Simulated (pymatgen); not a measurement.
# Ti₃P: X-ray and neutron lines compared

Ti₃P (space group P4₂/n, No. 86), a = 9.939 Å and c = 4.975 Å (computed by DFT). Both patterns were computed from this one structure by kinematic theory, for Cu Kα₁ radiation (1.5406 Å) and neutrons of 1.494 Å (nuclear scattering alone). The axis d doesn’t depend on the wavelength, so lines of the same planes stand at the same place.

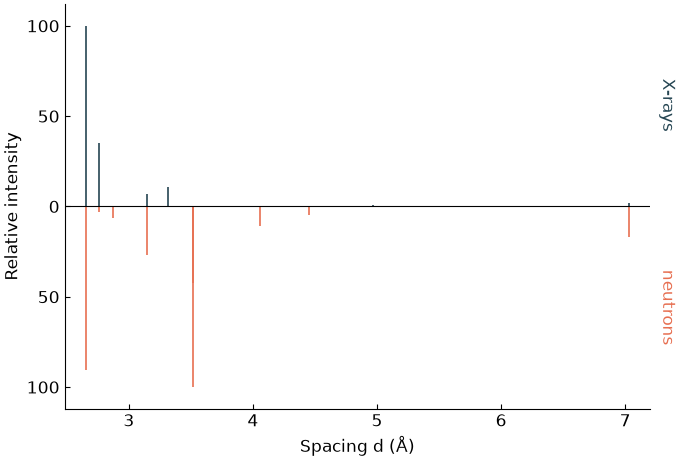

In the range that both cover, (311) (d = 2.657 Å) is the strongest line with X-rays and (201) (d = 3.516 Å) with neutrons. (301) goes from 35 % with X-rays to 3 % with neutrons. X-rays scatter from electrons, so Ti with 22 of them outweighs P with 15, and the atoms' scattering falls off towards small d. Neutrons scatter from nuclei, without such a fall-off, and with scattering lengths that have nothing to do with the number of electrons: −3.4 fm for Ti and 5.1 fm for P. The negative sign of Ti means a phase opposite to that of the other nuclei. The X-ray pattern was computed with B factors of 0.7 to 0.8 Å², the neutron pattern with the atoms at rest. Both patterns are scaled to their strongest line in the range shown; lines under about 1 % are missing. The run says nothing on whether this crystal structure is the stable one.

What the underlying runs cost (pymatgen, Ti3P), all on 1 thread of Arm Neoverse V2, shared host:

| run | wall time |
| --- | --- |
| X-ray powder pattern | 1.3 s |
| neutron powder pattern | 1.3 s |
